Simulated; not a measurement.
# V_Rb in Rb2PtF6 (P-3m1), charge 0, part 2 of 2

Aim: the structure, spin and electronic states of V_Rb in Rb2PtF6 (P-3m1) with charge 0. The model is a cell of 54 host atoms with 1 Rb taken out.

Plane-wave PAW DFT, PBEsol; relaxation and single points of a defect supercell.

So far: The structure; Relaxation, PBEsol.

### 2. Relaxation, PBEsol (continued)

Level of this step: plane-wave PAW DFT, PBEsol; relaxation of all atoms of a defect supercell.

The steps of the relaxation:

```csv
step,energy less that of the first step (eV),largest force component (eV/Å)
1,0.0000,4.0430
2,-1.0823,0.6036
3,-1.1851,0.1576
4,-1.1957,0.0128
5,-1.1957,0.0128
```

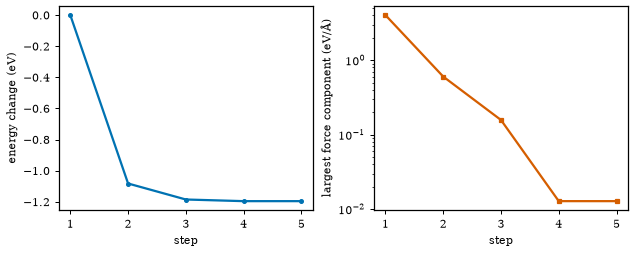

Energy and largest force along the relaxation.

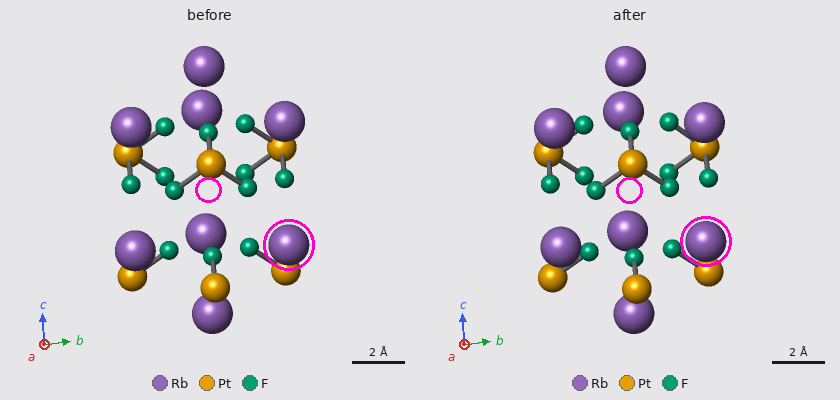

Before and after: the atoms that start within 5 Å of the centre. Rb5, which moves most, is ringed if it is among them. A ring with no atom in it marks the empty centre.

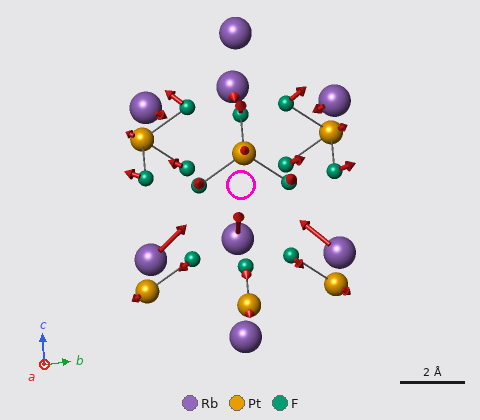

Displacements in the relaxation from the typed sites near the centre, exaggerated, the mean shift taken out; the longest in the cell stands for 0.24 Å. A ring marks the centre wherever it is empty.

The atoms that moved most (Å, from the sites as typed, ahead of the random displacement, the mean shift of all atoms taken out):

```csv
atom,dx,dy,dz,length
Rb5,-0.002,-0.194,0.139,0.238
Rb3,0.166,0.097,0.136,0.236
Rb4,-0.166,0.095,0.137,0.236
F48,0.002,-0.111,0.076,0.135
F52,0.099,0.055,0.071,0.133
F46,-0.097,0.057,0.068,0.131
F16,-0.082,0.061,0.027,0.106
F11,0.080,0.061,0.030,0.105
```

The largest force component ends at 0.0128 eV/Å, within the tolerance of 0.02 eV/Å. The energy fell by 1.20 eV, counted from the randomly displaced start.

The atoms nearest to the centre after the run:

```csv
atom,distance (Å)
F25,3.058
F21,3.061
F19,3.069
F13,3.078
F15,3.080
F9,3.081
F11,3.088
F12,3.090
F16,3.095
F52,3.141
F46,3.143
F48,3.145
```

### 3. Levels and charges at this geometry

This run also reports how far each state near the gap is spread, and the spin density at the nuclei.

Contents of q0_M1.point/input.yaml:

```yaml
crystal:
  checkpoint: "../q0_M1.relax_smeared.run"
  host: checkpoint
basis:
  ecutwfc: 420
  xc_grid: 2
hamiltonian:
  xc: pbesol
kpoints:
  mp_grid: { grid: [1, 1, 1], shift: [0.25, 0.25, 0.25] }
magnetization:
  spin_polarized: true
  initial_magnetization: 1
  spin_locking: { lock_magnetization: hard }
scf:
  occupations: { method: fermi_dirac, width: 0.01 }
  max_iter: 60
output:
  forces: true
  eigenvalues: true
  charged_corrections:
    epsilon: [2.49, 2.49, 2.36]
    static_epsilon: [6.36, 6.36, 7.24]
    defect_position: [0.333333, 0.333333, 0.355488]
  eigenstates: { localisation: true }
  populations: true
  efg: {}
  band_densities: [{ bands: [v1, v1] }, { bands: [c1, c1] }]
  write_density: true
  write_potential: true
  volumetric_format: npy
checkpoint:
  read: "../q0_M1.relax_smeared.run"
  write: "../q0_M1.point.run"
  compress: false
  write_wavefunctions: false
  write_every: 100000
```

On the command line:

```
$ dft run input.yaml --threads 4 --pin off --max-ram 6594MiB --backend cpu --events-out ev --progress --plain --runs-dir out
```

Numbers of over 12 decimals in the logs are rounded to 6 here.

Output:

```text
[...]
crystal.checkpoint: the structure is that of <dir>, a `relax` run, at its step 5: its result, under pbesol at a charge of 0 e; 53 atoms read, 0 with a starting moment; crystal.structure_sha256 for this input is
Rb, Pt: output.efg is read without spin–orbit coupling, which moves field gradients at and beside such atoms by some per cent and up to a factor of two; PAW files take it under magnetization.noncollinear and magnetization.spin_orbit
[...]
Crystal: 53 atoms, lattice volume = 884.083 Å³
Basis set: ecut = 420 eV, 17277 PW (Γ), exchange–correlation on 144×144×144 points (8 copies of the dense FFT grid, shifted against one another)
Bands: 283, of which v1, the nominal top of the filled ones, is band 230 counted from 1 (229 counted from 0)
Symmetry: 1 space group operations
[...]
k-points: 1
[...]
Starting moments: Σ|m| = 1 μB on 53 of 53 sites; this step starts from the density that it was given
[...]
SCF iter   1: F=—  HF=-138516.898634 eV  |F-HF|=—  |Δ(HF+E_count)|=         —  Δρ=2.49e-7 (↑5.22e-8 ↓2.49e-7)  dr2=1.38e-9  dr2_m=1.24e-10  M=1.000 μB ∫|m|=1.029 μB  β_m=0.30  ethr=1.00e-12  ⟨swp⟩=3.0  Hψ=1418  notcnv=0
[...]
spin=Collinear: Resta preconditioning applied to the charge; magnetization (m = ρ↑ − ρ↓) channel mixes plain (no charge-response kernel on spin).
SCF iter   2: F=—  HF=-138516.898634 eV  |F-HF|=—  |Δ(HF+E_count)|=  4.66e-10  Δρ=9.49e-7 (↑4.65e-8 ↓9.49e-7)  dr2=2.35e-8  dr2_m=1.74e-9  M=1.000 μB ∫|m|=1.029 μB  β_m=0.18  ethr=1.00e-12  ⟨swp⟩=6.0  Hψ=2248  notcnv=0  recentre
SCF iter   3: F=-138516.898634 eV  HF=-138516.898634 eV  |F-HF|=1.16e-10  |Δ(HF+E_count)|=  4.66e-10  Δρ=8.84e-8 (↑3.39e-8 ↓8.84e-8)  dr2=1.77e-10  dr2_m=1.54e-11  M=1.000 μB ∫|m|=1.029 μB  ethr=1.00e-12  ⟨swp⟩=5.5  Hψ=2234  notcnv=0
SCF 1 converged in 3 iterations: F = -138516.898634 eV  dr2 = 1.77e-10
[...]
WARN: The input density's exchange-correlation potential varies sharply where the density is thin. Do not read a vacuum level from v_tot or v_xc, or from such a field of the output density. [...]
SCF converged after 3 iterations
Magnetization: 1.0000 μB (230.0000 up, 229.0000 down)
Absolute magnetization: 1.0297 μB (∫|ρ↑−ρ↓|, with the PAW one-centre terms)
[...]
Per-site moments (μB) at R_I (Å): [(7.086523084946496e-5, 1.200570), (6.862051912628862e-5, 1.200686), (1.0022618012045388e-5, 1.180489), [... 50 left out ...]
Free energy (F): -138516.898634 eV
[...]
Internal energy: -138516.876511 eV  (E = F + TS)
E sigma→0 (E₀):  -138516.887573 eV
Entropy (-TS):   -0.022122 eV (-0.417 meV/atom)
Fermi energy:    3.732617 (↑ 5.083285, ↓ 3.732617) eV
[...]
--- Forces (eV/Å), atoms counted from 1 ---
  atom   1  Rb    -0.00159783     0.00195883     0.00612079
  atom   2  Rb     0.00106937     0.00080710     0.00458893
  [... 6 atoms left out ...]
  atom   9  F     -0.00601919    -0.00131235    -0.00579539
  [... 1 atom left out ...]
  atom  11  F      0.00388631    -0.00076707    -0.00165641
  atom  12  F     -0.00128853     0.00219384    -0.00012502
  atom  13  F      0.00161424     0.00448646    -0.00086097
  [... 1 atom left out ...]
  atom  15  F     -0.00002783     0.00144160    -0.00023142
  atom  16  F      0.00268052     0.00278396    -0.00332193
  [... 2 atoms left out ...]
  atom  19  F      0.00121696    -0.00240354     0.00980197
  [... 1 atom left out ...]
  atom  21  F      0.00056563     0.00612540     0.00934477
  [... 3 atoms left out ...]
  atom  25  F     -0.00646852    -0.00490273     0.00861198
  [... 26 atoms left out ...]
  atom  52  F      0.00449449     0.00585719    -0.00179744
  [... 1 atom left out ...]
  max |Σ_I F_I| component: 2.79e-6 eV/Å
--- PAW observables at the nuclei: V_zz in 10²¹ V/m², potentials from the cell's mean, atoms counted from 1 ---
  [... 16 lines on atoms farther from the defect left out ...]
  atom   9  F  V_zz =   +22.122054   η = 0.0215   by run symmetry: allowed
            electrostatic potential = -736.426694 V   contact ρ = 3110.610441 e/Å³   contact ρ_s (e/Å³): all electrons +0.005934, valence +0.030730
  [... 2 lines on atoms farther from the defect left out ...]
  atom  11  F  V_zz =   +22.137494   η = 0.0127   by run symmetry: allowed
[...]
atom  12  F  V_zz =   +22.048394   η = 0.0262   by run symmetry: allowed
[...]
atom  13  F  V_zz =   +22.050964   η = 0.0262   by run symmetry: allowed
[...]
atom  15  F  V_zz =   +22.121748   η = 0.0216   by run symmetry: allowed
[...]
atom  16  F  V_zz =   +22.147984   η = 0.0128   by run symmetry: allowed
[...]
atom  19  F  V_zz =   +21.652073   η = 0.0401   by run symmetry: allowed
[...]
atom  21  F  V_zz =   +21.629932   η = 0.0234   by run symmetry: allowed
[...]
atom  25  F  V_zz =   +21.664456   η = 0.0394   by run symmetry: allowed
[...]
atom  52  F  V_zz =   +22.326728   η = 0.0846   by run symmetry: allowed
[...]
--- Band table (eV) ---
[...]
--- Löwdin populations: 53 sites ---
  site symbol       q [e]    m [muB]
     0     Rb      8.1706    -0.0001
     1     Rb      8.1706    -0.0001
  [... 6 atoms left out ...]
     8      F      7.5027     0.0148
  [... 1 atom left out ...]
    10      F      7.5043     0.0138
    11      F      7.5011     0.0173
    12      F      7.5010     0.0173
  [... 1 atom left out ...]
    14      F      7.5028     0.0148
    15      F      7.5042     0.0138
  [... 2 atoms left out ...]
    18      F      7.5005     0.0100
  [... 1 atom left out ...]
    20      F      7.4993     0.0112
  [... 3 atoms left out ...]
    24      F      7.4999     0.0104
  [... 26 atoms left out ...]
    51      F      7.5002     0.0182
  [... 1 atom left out ...]
  spilling = 0.004262 (of n_electrons = 459.000000)
--- Band densities, each state counted as filled ---
  window                                       electrons  max residual (eV)  cut levels
  bands: [v1, v1]                    1.000000 + 1.000000             6.3e-9           0
  bands: [c1, c1]                    1.000000 + 1.000000             1.2e-6           0
```

The job ended after 28 s (4 threads of Arm Neoverse V2, shared host; peak memory 2.6 GiB; 1.8 min of CPU time).

From eigenstates.tsv, first k-point; energies on the run's zero. The participation number counts the atoms that a state is spread over, of 53; bands count from 0.

```csv
spin,band,energy (eV),occupation,participation,largest share on,share
down,224,3.672,1.00,19.9,Pt33,0.10
down,225,3.677,1.00,18.3,Pt33,0.14
down,226,3.713,0.88,18.8,Pt35,0.11
down,227,3.722,0.75,19.2,Pt35,0.11
down,228,3.722,0.74,19.9,Pt34,0.09
down,229,3.727,0.64,16.0,Pt33,0.16
down,230,6.519,0.00,8.9,Pt6,0.25
down,231,6.544,0.00,9.8,Pt33,0.20
down,232,6.547,0.00,9.5,Pt7,0.21
down,233,6.559,0.00,10.4,Pt35,0.19
down,234,6.628,0.00,17.8,Pt33,0.12
up,224,3.604,1.00,19.4,Pt6,0.11
up,225,3.629,1.00,19.2,Pt6,0.12
up,226,3.653,1.00,18.1,Pt6,0.13
up,227,3.654,1.00,16.1,Pt8,0.12
up,228,3.666,1.00,19.5,Pt7,0.11
up,229,3.670,1.00,20.1,Pt6,0.10
up,230,6.492,0.00,9.3,Pt6,0.24
up,231,6.507,0.00,10.2,Pt33,0.20
up,232,6.518,0.00,17.2,Pt7,0.12
up,233,6.524,0.00,17.2,Pt34,0.11
up,234,6.593,0.00,12.9,Pt33,0.17
```

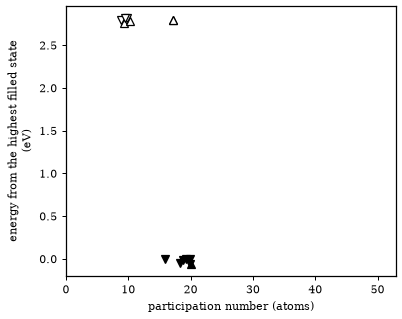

States next to the filling edge at the first k-point: energy against spread. Filled marks are occupied, open marks empty; triangles up and down are the spins.

Valence electrons by atom (Löwdin), nearest atoms first, with the excess over far atoms of the same element, which can also hold differences between inequivalent host sites (the log counts sites from 0):

```csv
atom,distance from the centre (Å),electrons,excess
F25,3.06,7.500,-0.011
F21,3.06,7.499,-0.011
F19,3.07,7.500,-0.010
F13,3.08,7.501,-0.010
F15,3.08,7.503,-0.008
F9,3.08,7.503,-0.008
F11,3.09,7.504,-0.006
F12,3.09,7.501,-0.010
```

The largest moments in the atoms' spheres: Pt33 0.08, Pt34 0.08, Pt35 0.08, Pt6 0.06, Pt8 0.06, Pt7 0.06 μB.

Contact couplings A = (2/3) μ0 ge μB gN μN ρs / (2S h), for each element's most abundant magnetic isotope:

```csv
atom,isotope,distance from the centre (Å),contact spin density (e/Å³),A (MHz)
Pt34,195Pt,3.77,-0.688,-99.4
Pt35,195Pt,3.76,-0.685,-99.1
Pt33,195Pt,3.76,-0.677,-97.9
Pt6,195Pt,4.92,-0.484,-70.0
Pt8,195Pt,4.92,-0.480,-69.4
Pt7,195Pt,4.93,-0.479,-69.2
F48,19F,3.14,0.00723,4.5
F46,19F,3.14,0.00695,4.3
F52,19F,3.14,0.00687,4.3
F13,19F,3.08,0.00624,3.9
```

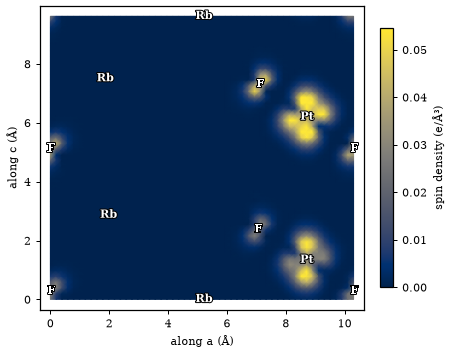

Spin density in the ac plane at fractional y = 0.333, through the centre, with atoms of Rb and Pt and F within 0.45 Å of it.

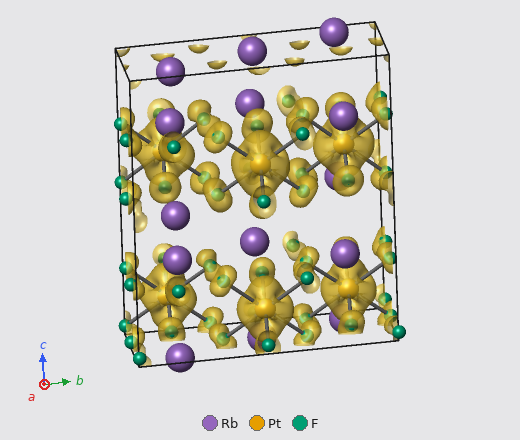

Surface of spin density = 0.008 e/Å³, which holds about 70 % of the integral of its size.

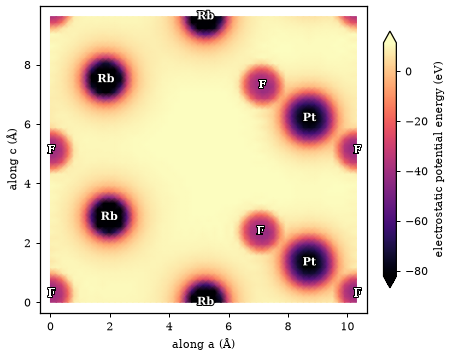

Electrostatic potential energy in the ac plane at fractional y = 0.333, through the centre, with atoms of Rb and Pt and F within 0.45 Å of it. With pseudopotentials it is smooth inside the atoms' cores, unlike the true potential.

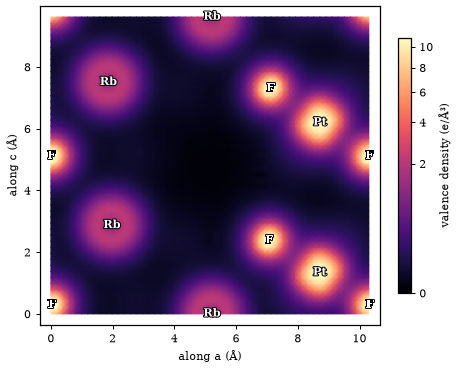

Valence density in the ac plane at fractional y = 0.333, through the centre, with atoms of Rb and Pt and F within 0.45 Å of it. It is the smooth field of the valence electrons, not physical close to the nuclei. The colour scale is stretched toward low values.

From the caveats of place-levels on the PBEsol run of this state at one point at (¼, ¼, ¼), each cut to its opening words:

- charge 0 (1 μB): its displacements don't fall off away from the defect: farther atoms stand 0.052 Å off the host's places
- charge 0 (1 μB): flagged: stability check not made

### 4. Summary of results

- charge: 0
- total moment: 1.00 μB, locked in the input
- energy gained in the first finished relaxation of this state as set up: 1.20 eV, from the randomly displaced start
- largest displacement from the ideal sites: 0.24 Å
- atoms nearest to the centre: F 3.06, F 3.06, F 3.07, F 3.08, F 3.08, F 3.08, F 3.09, F 3.09, F 3.09 Å
- states at the filling edge: filled in part
- largest moment in an atom's sphere: 0.08 μB on Pt33; 2 others come within a tenth of that

In words: At charge 0 the cell relaxes by 1.20 eV from its start (a figure that depends in part on that start) in its first finished relaxation; after the last one (PBEsol) atoms stand up to 0.24 Å from the ideal sites. place-levels (PBEsol) holds charge 0 at 1 μB, and puts (+1/0) at 0.00 eV (with band filling) and (0/−1) at 0.20 eV above the valence top, with a gap of 2.67 eV. The energy fell by 1.196 eV from the randomly displaced start; against the sites as typed, Rb5 ends farthest off, by 0.24 Å, once the mean shift is taken out. Under PBEsol at one point at (¼, ¼, ¼), some levels at the filling edge are filled in part, under a smearing of 0.01 eV. Fixed occupations did not converge here, and a width of 0.01 eV did. Limits: one k-point off the zone centre stands for the whole zone; PBEsol makes the gap too small and tends to spread out bound carriers; spin–orbit coupling, which can matter with heavy atoms, is left out.

[Logs are printed without paths, hosts, clocks, repeated set-up lines and the standing remarks that a program may print on its own settings, such as how far it seeks lower states.]

[Hosts, paths, dates, database ids (printed as entryN), source tags and the programs' standing remarks are cut or masked in the printed files.]

[A defect's name tells the site on which it was built; relaxed atoms can leave that site.]

[For some hosts the program warned that the k-mesh of the response run may be too coarse for force constants and the static dielectric constant; such warnings are not shown here.]
